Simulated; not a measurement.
## WS2 (2H monolayer): the gap up the ladder of methods

Aim: the gap of WS2 (2H monolayer) at several levels of theory on one structure, with the time that each takes.

Calculated with an electronic-structure code; density functionals, hybrids and G0W0, plane waves, PAW.

**What was measured.**

- Gap 2.036 eV: optical gap, bright A exciton emission at K from PL (not the quasiparticle gap); photoluminescence, Voigt fit; 4 K; monolayer (exfoliated n-type monolayer on about 90 nm BN slab, uncoupled from the dots) on thick BN on InGaN quantum dots (“Interfacial bound exciton state in a hybrid structure of monolayer WS2 and InGaN quantum dots”, 2018, arxiv:1805.00795).

- Gap 2.27 eV: quasiparticle gap, capped by bilayer graphene, n=1 energy plus inferred exciton binding energy; reflectance contrast spectroscopy with empirical scaling; 70 K; monolayer (exfoliated monolayer covered with bilayer graphene) on fused silica (“Coulomb engineering of the bandgap and excitons in two-dimensional materials”, 2017, pmc:5418602).

- Gap 2.72 eV: quasiparticle gap from STS in WS2 area away from isolated Mo atoms; STS; 87 K; monolayer on graphite (“Microscopic basis for the band engineering of Mo1−xWxS2-based heterojunction”, 2015, pmc:4595798).

- Gap 2.14 eV: transport (quasiparticle) gap of monolayer from electron and hole threshold voltage difference; ionic liquid gated FET transport; 240 K; monolayer (exfoliated monolayer on SiO2/Si covered by DEME-TFSI ionic liquid) (“Mono- and Bilayer WS2 Light-Emitting Transistors”, 2014, arxiv:1403.7551).

- Gap 1.97 eV: optical gap, A exciton photoluminescence peak; photoluminescence; monolayer (pristine CVD monolayer on SiO2/Si) (“Monolayer Vanadium‐Doped Tungsten Disulfide: A Room‐Temperature Dilute Magnetic Semiconductor”, 2020, pmc:7740087).

This is a selection; 30 further reports are not listed.

### 1. Set-up

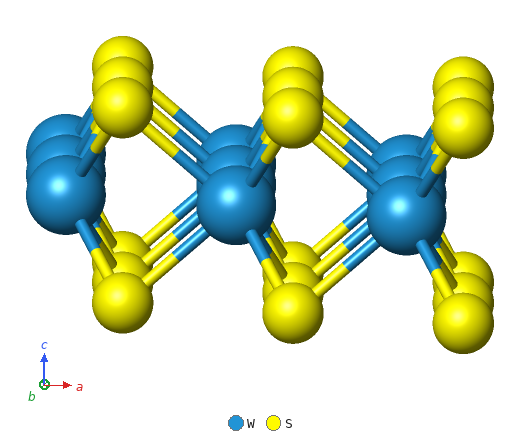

The cell as given, nearly edge on (tungsten blue, sulfur yellow). 3×3×1 cells are drawn.

The cell holds 3 atoms: 1 W and 2 S. Its edges and angles: a = 3.159 Å, b = 3.159 Å, c = 29.500 Å, α = 90.0°, β = 90.0°, γ = 120.0°. Vacuum lies along c.

As a file:

```cif
data_structure
_symmetry_space_group_name_H-M 'P 1'
_symmetry_Int_Tables_number 1
_cell_length_a 3.1594
_cell_length_b 3.1594
_cell_length_c 29.5000
_cell_angle_alpha 90.000
_cell_angle_beta 90.000
_cell_angle_gamma 120.000
_cell_volume 255.01
loop_
_atom_site_label
_atom_site_type_symbol
_atom_site_fract_x
_atom_site_fract_y
_atom_site_fract_z
_atom_site_occupancy
W1 W 0.33333 0.66667 0.50000 1
S2 S 0.66667 0.33333 0.55343 1
S3 S 0.66667 0.33333 0.44657 1
```

The structure was relaxed with PBE-D3(BJ). At the settings of the band run the largest force is still 0.10 eV/Å. The runs that relaxed it are not among those shown. Spin-orbit coupling is left out unless a step names it. The default PAW set here is soft_2. Its files were made with PBE. The Coulomb interaction is cut off across the vacuum.

### 2. PBE on the 9×9×1 mesh

Levels along a band path, at the cheap level, show where the edges lie and whether the meshes to come will hold them.

This step: DFT, PBE, plane waves, PAW.

Contents of input.yaml:

```yaml
crystal:
  lattice:
    - [3.1593966215, 0.0, 0.0]
    - [-1.5796983107, 2.7361177348, 0.0]
    - [0.0, 0.0, 29.5]
  atoms:
    - { symbol: W, position: [0.3333333333, 0.6666666667, 0.5] }
    - { symbol: S, position: [0.6666666667, 0.3333333333, 0.5534272555] }
    - { symbol: S, position: [0.6666666667, 0.3333333333, 0.4465727445] }
  periodic: [true, true, false]
kpoints:
  mp_grid: { grid: [9, 9, 1] }
  band_path:
    path:
      - [0, 0, 0]
      - [0.5, 0, 0]
      - [0.3333333333333, 0.3333333333333, 0]
      - [0, 0, 0]
    npoints: 10
hamiltonian:
  xc: pbe
scf:
  occupations: { method: fermi_dirac, width: 0.02 }
  n_extra_bands: 5
output:
  eigenvalues: true
  forces: true
  stress: true
  write_density: true
  write_potential: true
  elf: true
  volumetric_format: npy
```

The run is started by

```
dft run input.yaml --threads 3 --pin off --max-ram 92160MiB --backend cuda --events-out ev --progress --plain --runs-dir out --devices 1 --max-vram 13GiB
```

Numbers of over 12 decimals in the logs are rounded to 6 here.

Log:

```text
scf.n_extra_bands = 5 over 13 filled bands (N_el = 26.0): the run solves 18 bands
GPUs: using 1 of 1 available (devices: 1).
Engine: dft, x86_64-unknown-linux-gnu
Pseudopotentials: kind: paw
Pseudopotential: W, paw, valence charge 14, recommended cutoff 420 eV (normal), W.paw
Pseudopotential: S, paw, valence charge 6, recommended cutoff 420 eV (normal), S.paw
Functional definition: PBE
  parameter kappa = 0.804
  parameter beta = 0.066725
  exchange = pbe_x(kappa = kappa, mu = beta*pi^2/3)
  correlation = pbe_c(beta = beta)
device memory: the entry about to start is reckoned to put 1.6 GiB on a device that reports 51.4 GiB free (of which the cap on the GPU budget leaves the run 13.0 GiB)
GPU FFT provider: cuFFT
GPU libraries: cuBLAS 13.8.2, cuFFT 12.4.0, cuSOLVER 12.3.4
Crystal: 3 atoms, lattice volume = 255.012 Å³
Basis set: ecut = 420 eV, 4935 PW (Γ), exchange–correlation on 48×48×400 points (8 copies of the dense FFT grid, shifted against one another)
Bands: 18, of which v1, the nominal top of the filled ones, is band 13 counted from 1 (12 counted from 0)
Symmetry: 12 space group operations
Space group: P-6m2 (ITA 187), of the structure as read, at distance tolerance 6.3e-5 Å
k-points: 12 of 81 (time reversal used)
Non-local potential: W, projectors of the file, l = 0: 3, l = 1: 2, l = 2: 2, l = 3: 1
Non-local potential: S, projectors of the file, l = 0: 2, l = 1: 2, l = 2: 2
PAW form: soft (Blöchl's): semilocal exchange-correlation on the pseudo side does not see the compensation charge
PAW one-centre angular grid: W, 590 points (default); XC on 64 Gauss nodes
PAW one-centre angular grid: S, 110 points (default); XC on 64 Gauss nodes
Initial density: superposition of atomic densities (neutral atoms: chi_scale 0, normalization atom), corrected by the library's trained network
Initial wavefunctions: pseudopotential atomic-orbital guess
GPU buffer pool allocated for 115200 grid points (all kernels)
GPU transforms: local potential and band sums: pruned to the plane-wave sphere, on 24×24×200
Functional: x = pbe(κ = 0.804, μ = 0.219515), c = pbe(β = 0.066725)
SCF iter   1: F=—  HF=-12191.421787 eV  |F-HF|=—  |Δ(HF+E_count)|=         —  Δρ=2.70e-3  dr2=2.44e-2  ethr=1.77e-3  ⟨swp⟩=16.7  Hψ=2309  notcnv=0
preconditioner: auto → none  [insulator: Δε(μ)=1.922 eV  Ē_g=9.329 eV  σ=0.020 eV  W_gap=1.00  n_scr=16 (ndim 8)  ℏωp=9.9 eV  f_vac=0.761  D(μ)=0.00/eV (n_scr^D=0)  ε∞_Penn≈2.1]
SCF iter   2: F=—  HF=-12191.437591 eV  |F-HF|=—  |Δ(HF+E_count)|=   1.58e-2  Δρ=3.00e-3  dr2=7.69e-2  ethr=9.39e-5  ⟨swp⟩=5.2  Hψ=739  notcnv=0  defer=12
SCF iter   3: F=—  HF=-12191.426595 eV  |F-HF|=—  |Δ(HF+E_count)|=   1.10e-2  Δρ=9.94e-4  dr2=1.37e-3  ethr=9.39e-5  ⟨swp⟩=4.2  Hψ=468  notcnv=0  defer=12
SCF iter   4: F=—  HF=-12191.428649 eV  |F-HF|=—  |Δ(HF+E_count)|=   2.05e-3  Δρ=2.41e-4  dr2=1.26e-4  ethr=5.28e-6  ⟨swp⟩=3.6  Hψ=513  notcnv=0  defer=12
SCF iter   5: F=—  HF=-12191.428651 eV  |F-HF|=—  |Δ(HF+E_count)|=   1.61e-6  Δρ=6.35e-5  dr2=5.08e-6  ethr=4.84e-7  ⟨swp⟩=3.5  Hψ=456  notcnv=0  defer=12
SCF iter   6: F=—  HF=-12191.428713 eV  |F-HF|=—  |Δ(HF+E_count)|=   6.24e-5  Δρ=1.01e-5  dr2=5.13e-7  ethr=1.95e-8  ⟨swp⟩=3.5  Hψ=523  notcnv=0  defer=12
SCF iter   7: F=-12191.428713 eV  HF=-12191.428713 eV  |F-HF|=4.21e-8  |Δ(HF+E_count)|=   5.50e-8  Δρ=3.01e-6  dr2=2.39e-8  ethr=3.85e-10  ⟨swp⟩=27.3  Hψ=2728  notcnv=0
SCF 1 converged in 7 iterations: F = -12191.428713 eV  dr2 = 2.39e-8
[...]
device memory: the entry about to start is reckoned to put 1.6 GiB on a device that reports 51.0 GiB free (of which the cap on the GPU budget leaves the run 13.0 GiB)
NSCF: frozen V_eff on 31 k-points, pencils in batches of 32, up to order 80
WARN: The input density's exchange-correlation potential varies sharply where the density is thin. Do not read a vacuum level from v_tot or v_xc, or from such a field of the output density. On a cell that repeats whose density bears no net charge and no dipole along the vacuum's axis use v_es (v_loc + v_h of the components); under efield.dipole_correction with no amplitude use v_es + v_field, which holds any external [...]
SCF converged after 7 iterations
Free energy (F): -12191.428713 eV
Harris-Foulkes:  -12191.428713 eV  (|F-HF|=4.21e-8)
Internal energy: -12191.428713 eV  (E = F + TS)
E sigma→0 (E₀):  -12191.428713 eV
Fermi energy:    -4.726160 eV
--- Per-component energies (eV) ---
  E_band       = -622.079260
  E_kinetic    = 666.301148
  E_local      = -43585.481665  (includes V_loc(G=0)·N_el)
  E_nonlocal   = 57.290134
  E_hartree    = 21394.923410
  E_xc         = -462.120956
  E_vxc        = -414.959444  (∫ρ·V_xc dr)
  E_paw        = -9763.127586  (= ΣΔE_a)
  E_vpaw       = -135.091515  (= ΣTr[D̂ρ^β])
  E_aug_tail   = -0.000062  (compensation charges beyond the density's cutoff)
  E_ewald      = 19500.786864
  E_smearing   = -0.000000  (= −TS)
  E_closure    = 0.000000  (closes the sum)
  Σ components = -12191.428713   (vs F -12191.428713, Δ=0.00e0)
--- Forces (eV/Å), atoms counted from 1 ---
  atom   1  W      0.00000000     0.00000000     0.00000000
  atom   2  S      0.00000000     0.00000000     0.10033195
  atom   3  S      0.00000000     0.00000000    -0.10033195
  max |Σ_I F_I| component: 3.24e-17 eV/Å
--- 2D stress c σ (N/m, compression-positive) ---
        1.816386       0.000000       0.000000
        0.000000       1.816386       0.000000
        0.000000       0.000000       0.000000
  P = ½ c Tr σ = 1.8164 N/m
--- Band table (eV; the first three rows and the last of 12) ---
  k-point 0: bands = [... 9 lower, -7.8799, -7.2530, -7.2530, -5.8192, -2.7467, -2.7467, -2.6149, -2.6149, ... 1 higher]
  k-point 1: bands = [... 9 lower, -8.2986, -7.5647, -7.0594, -5.9189, -3.0755, -2.8812, -2.7886, -2.3829, ... 1 higher]
  k-point 2: bands = [... 9 lower, -8.1892, -7.7852, -7.2767, -6.4201, -3.4332, -3.0678, -2.6323, -1.6895, ... 1 higher]
  k-point 11: bands = [... 9 lower, -9.5817, -8.9742, -8.1155, -5.6862, -3.7661, -2.3938, -1.6155, -0.0476, ... 1 higher]
```

Elapsed: 4.6 s, on 1 × NVIDIA H100 80GB HBM3 (shared by 6 runs) with 3 threads of AMD EPYC 7R13 (Zen 3), shared host; peak memory 0.98 GiB.

The column dr2 measures how far the density is from self-consistency, as an energy; F and HF (Harris–Foulkes) agree once it is small.

This step gave:

```yaml
filled_bands: 13
gap: 1.920 eV
valence_top_at: K
conduction_bottom_at: K
least_direct_gap: 1.920 eV
cell_height: 29.5 Å
thickness_between_outer_atoms: 3.152 Å
ionisation_potential_top_face: 5.686 eV
electron_affinity_top_face: 3.766 eV
```

The gap is direct, at (0.333, 0.333, 0.000).

### 3. PBE+SOC on the 9×9×1 mesh

Spin-orbit coupling can split or shift the edges; a non-collinear run measures by how much.

This step: DFT, PBE with spin-orbit coupling, plane waves, PAW.

input.yaml, the sections that differ from step 2:

```yaml
kpoints:
  mp_grid: { grid: [9, 9, 1] }
  band_path:
    path: [[0.0, 0.0, 0.0], [0.5, 0.0, 0.0], [0.3333333333, 0.3333333333, 0.0]]
    npoints: 1
scf:
  occupations: { method: fixed }
  n_extra_bands: 10
magnetization:
  noncollinear: true
  spin_orbit: true
output:
  eigenvalues: true
  forces: true
  stress: true
# crystal, hamiltonian: as in step 2
```

Log:

```text
[...]
GPUs: using 1 of 1 available (devices: 1).
[...]
non-collinear run that drives no moment, with spin-orbit: no starting moment large enough to seed its density (crystal.atoms[].spin), no starting occupations that ask for one, no magnetisation constraint and no magnetic field, so the semilocal B_xc is pinned to zero
[...]
GPU FFT provider: cuFFT
GPU libraries: cuBLAS 13.8.2, cuFFT 12.4.0, cuSOLVER 12.3.4
Crystal: 3 atoms, lattice volume = 255.012 Å³
Basis set: ecut = 420 eV, 4935 PW (Γ), exchange–correlation on 48×48×400 points (8 copies of the dense FFT grid, shifted against one another)
Bands: 36, of which v1, the nominal top of the filled ones, is band 26 counted from 1 (25 counted from 0)
Symmetry: 12 space group operations + 12 with time reversal
[...]
k-points: 12 of 81 (time reversal used)
[...]
Fermi energy:    -5.467091 eV
[...]
--- Forces (eV/Å), atoms counted from 1 ---
  atom   1  W      0.00000000    -0.00000000     0.00000000
  atom   2  S      0.00000000     0.00000000     0.09698503
  atom   3  S      0.00000000     0.00000000    -0.09698503
  max |Σ_I F_I| component: 8.10e-17 eV/Å
--- 2D stress c σ (N/m, compression-positive) ---
        1.764859       0.000000       0.000000
        0.000000       1.764859       0.000000
        0.000000       0.000000       0.000000
  P = ½ c Tr σ = 1.7649 N/m
--- Band table (eV; the first three rows and the last of 12) ---
  k-point 0: bands = [... 22 lower, -7.1419, -7.1419, -5.7869, -5.7869, -2.8253, -2.8253, -2.7981, -2.7981, ... 6 higher]
  k-point 1: bands = [... 22 lower, -7.0584, -7.0584, -5.8937, -5.8937, -3.1464, -3.1464, -2.8439, -2.8439, ... 6 higher]
  k-point 2: bands = [... 22 lower, -7.2747, -7.2747, -6.3978, -6.3978, -3.4889, -3.4889, -3.0271, -3.0271, ... 6 higher]
  k-point 11: bands = [... 22 lower, -8.1543, -8.0848, -5.8877, -5.4671, -3.8063, -3.7710, -2.4079, -2.3797, ... 6 higher]
[key lines of the parts left out:]
SCF converged after 9 iterations
Magnetization: |M| = 0.0000 μB,  M = (+0.0000, +0.0000, +0.0000) μB
Free energy (F): -12216.034654 eV
```

It took 10 s on 1 × NVIDIA H100 80GB HBM3 (shared by 6 runs) with 3 threads; peak memory 1 GiB.

Numbers from this step:

```yaml
gap: 1.661 eV
valence_top_at: K
conduction_bottom_at: K
least_direct_gap: 1.661 eV
cell_height: 29.5 Å
thickness_between_outer_atoms: 3.152 Å
ionisation_potential_top_face: 5.467 eV
electron_affinity_top_face: 3.806 eV
```

The gap stands −0.26 eV against PBE.

### 4. HSE06 on the 9×9×1 mesh

HSE06 mixes in a quarter of exact exchange at short range. Exchange couples all pairs of k points, which makes a full band path dear, so levels are read on the mesh and at chosen points.

This step: DFT, HSE06, plane waves, PAW.

input.yaml, as its differences from that of step 3:

```diff
@@ -16,12 +16,7 @@
 hamiltonian:
-  xc: pbe
+  xc: hse06
 scf:
   occupations: { method: fixed }
-  n_extra_bands: 10
-magnetization:
-  noncollinear: true
-  spin_orbit: true
+  n_extra_bands: 5
 output:
   eigenvalues: true
-  forces: true
-  stress: true
```

Log:

```text
[...]
GPUs: using 1 of 1 available (devices: 1).
[...]
davidson cushion auto → on  (no smearing: the cushion is to keep the highest requested band from converging to the state above it; pin scf.eigensolver.cushion to override)
[...]
GPU FFT provider: cuFFT
GPU libraries: cuBLAS 13.8.2, cuFFT 12.4.0, cuSOLVER 12.3.4
Crystal: 3 atoms, lattice volume = 255.012 Å³
Basis set: ecut = 420 eV, 4935 PW (Γ)
[...]
k-point 0: bands = [... 9 lower, -8.6675, -7.8812, -7.8812, -6.2576, -2.4203, -2.4203, -2.3203, -2.3203, ... 1 higher]
  k-point 1: bands = [... 9 lower, -9.1082, -8.2290, -7.7388, -6.3838, -2.8222, -2.5568, -2.5168, -2.0169, ... 1 higher]
  k-point 2: bands = [... 9 lower, -8.9347, -8.5425, -8.0121, -6.9533, -3.2190, -2.8264, -2.2872, -1.2429, ... 1 higher]
  k-point 11: bands = [... 9 lower, -10.5783, -9.8719, -8.9629, -6.0912, -3.6757, -2.0144, -1.2077, 0.5756, ... 1 higher]
  the weakly bound empty levels are not read free of the cell's end (exact_exchange)
[key lines of the parts left out:]
Free energy (F): -12193.465830 eV
Fermi energy:    -6.091187 eV
```

It took 21 s on 1 × NVIDIA H100 80GB HBM3 (shared by 6 runs) with 3 threads; peak memory 1.6 GiB.

Numbers from this step:

```
gap                             : 2.415 eV
valence top at                  : K
conduction bottom at            : K
least direct gap                : 2.415 eV
ionisation potential (top face) : 6.091 eV
electron affinity (top face)    : 3.676 eV
```

The gap stands +0.50 eV against PBE.

### 5. G0W0@PBE, 9×9×1 mesh, 339 empty bands, screening to 70 eV

G0W0 replaces the xc potential by the self-energy, built once from these orbitals. Only a window of levels is corrected, while the sums run over the empty bands that the input names.

This step: G0W0 on PBE, plane waves, PAW.

input.yaml, as its differences from that of step 4:

```diff
@@ -12,11 +12,12 @@
   mp_grid: { grid: [9, 9, 1] }
-  band_path:
-    path: [[0.0, 0.0, 0.0], [0.5, 0.0, 0.0], [0.3333333333, 0.3333333333, 0.0]]
-    npoints: 1
 hamiltonian:
-  xc: hse06
+  xc: pbe
 scf:
   occupations: { method: fixed }
-  n_extra_bands: 5
-output:
-  eigenvalues: true
+  convergence: { dr2_threshold: 1.0e-10 }
+gw:
+  n_empty_bands: 339
+  ecut_chi: 70.0
+  qp_bands: [v2, c2]
+  qp_kpoints: band_edges
+  screening: { model: contour_deformation }
```

Log:

```text
GPUs: using 1 of 1 available (devices: 1).
[...]
GPU FFT provider: cuFFT
GPU libraries: cuBLAS 13.8.2, cuFFT 12.4.0, cuSOLVER 12.3.4
Crystal: 3 atoms, lattice volume = 255.012 Å³
Basis set: ecut = 420 eV, 4935 PW (Γ)
Bands: 17, of which v1, the nominal top of the filled ones, is band 13 counted from 1 (12 counted from 0)
Symmetry: 12 space group operations
[...]
k-points: 12 of 81 (time reversal used)
[...]
1    15     -2.8811   -13.6284    -3.9290   -18.3056  0.7464    -2.1185    -2.1329  root
[...]
11    12     -8.1155   -19.8657     2.8305   -16.6445  0.7062    -8.5118    -8.5063  root
    11    13     -5.6862   -18.8266     0.5043   -18.1561  0.7446    -5.8528    -5.8523  root
    11    14     -3.7661   -15.8502    -3.4128   -19.9242  0.7452    -3.0956    -3.1049  root
    11    15     -2.3939   -12.1424    -4.1650   -17.0206  0.7429    -1.6661    -1.6806  root
[key lines of the parts left out:]
SCF converged after 9 iterations
Free energy (F): -12191.428702 eV
Fermi energy:    -5.686206 eV
```

Run time: 31 s. Hardware: 1 × NVIDIA H100 80GB HBM3 (shared by 6 runs) with 3 threads; peak memory 1.7 GiB; 55 s of CPU time.

This step gave:

| Item | Value |
| --- | --- |
| bands summed | 352 |
| plane waves in the screening matrix | 329 |
| G0W0 gap on the mesh | 2.747 eV |
| k of the valence top | 0.3333, 0.3333, 0 |
| k of the conduction bottom | 0.3333, 0.3333, 0 |
| starting gap on the mesh | 1.920 eV |
| least direct G0W0 gap on the computed points | 2.747 eV |

The gap on the mesh goes from 1.92 eV to 2.75 eV, a correction of +0.83 eV. Between the two edge states, bare exchange in place of the xc potential would open the gap by 4.74 eV, and correlation takes back 3.92 eV.

### 6. The ladder

Times are wall times on 1 × NVIDIA H100 80GB HBM3 (shared by 6 runs) with 3 threads of AMD EPYC 7R13 (Zen 3), shared host, good to a factor of about two. G0W0 rows are gaps on the mesh, lowered by the amount that the mesh misses the start's edges, a rough step that assumes the same correction there, and left as they are where G0W0 moved an edge. Each GW time includes its own self-consistent start, and the row with a band path holds that path's cost.

```csv
level,mesh,"empty bands, cutoff",gap (eV),least direct gap (eV),time
PBE,9×9×1,-,1.92,1.92,4.6 s
PBE+SOC,9×9×1,-,1.66,1.66,10 s
HSE06,9×9×1,-,2.42,2.42,21 s
G0W0@PBE,9×9×1,"339, 70 eV",2.75,-,31 s
```

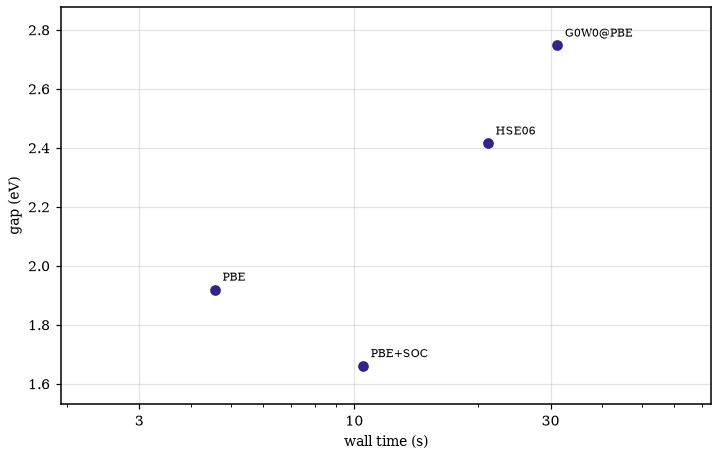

Gap against wall time for each level.

### 7. Results

| Property | Result |
| --- | --- |
| PBE | 1.92 eV |
| PBE+SOC | 1.66 eV |
| HSE06 | 2.42 eV |
| G0W0@PBE | 2.75 eV (352 bands) |
| how G0W0 is read | gap on the mesh, lowered by the amount that the mesh misses the start's edges, a rough step that assumes the same correction there |
| known limits | not at the basis limit; coarse mesh for a sheet; no spin-orbit coupling |

What this shows: No functional comes within 0.25 eV of G0W0@PBE. Of the functionals, HSE06 lies nearest G0W0@PBE (−0.33 eV). Spin-orbit coupling changes the PBE gap by −0.26 eV; only rows marked SOC hold it. Against experiment, by G0W0@PBE: the direct gap of 2.75 eV lies +0.71 eV from the measured 2.036 eV (exciton, 4 K, on thick BN on InGaN quantum dots, 2018); the gap of 2.75 eV lies +0.48 eV from the measured 2.27 eV (electronic, 70 K, on fused silica, 2017); the gap of 2.75 eV lies +0.03 eV from the measured 2.72 eV (electronic, 87 K, on graphite, 2015); the gap of 2.75 eV lies +0.61 eV from the measured 2.14 eV (transport, 240 K, 2014); the direct gap of 2.75 eV lies +0.78 eV from the measured 1.97 eV (exciton, 2020). An exciton line or allowed optical edge lies below the quasiparticle gap by the binding energy; a forbidden edge can push the onset above it. The computed sheet is free-standing; a substrate or cover screens it further and lowers both gap and binding, while the exciton line moves little. The calculation has static nuclei and no excitons; a measured gap holds zero-point and thermal motion, which mostly lowers it. With atoms this heavy the missing spin-orbit coupling can matter too. Bands and cutoff are finite, so the gap is not at the basis limit. The miss can reach some tenths of an eV and take either sign; the mesh is an error of its own. The mesh in the plane is coarse for a sheet; gap and any exciton binding can still move on denser ones.

[Paths, hosts, dates, memory and timing lines, banners, echoed tables and standing remarks are left out of the program output.]

[Logs are printed without paths, hosts, clocks, repeated set-up lines and the standing remarks that a program may print on its own settings, such as how far it seeks lower states.]

[Runs of the session that timed out or met a known fault of the program may be left out.]

[Cells called generated may have been cut or substituted from an entry of the Crystallography Open Database or the Materials Project.]

[Hosts, paths, dates, database ids (printed as entryN), source tags and the programs' standing remarks are cut or masked in the printed files.]
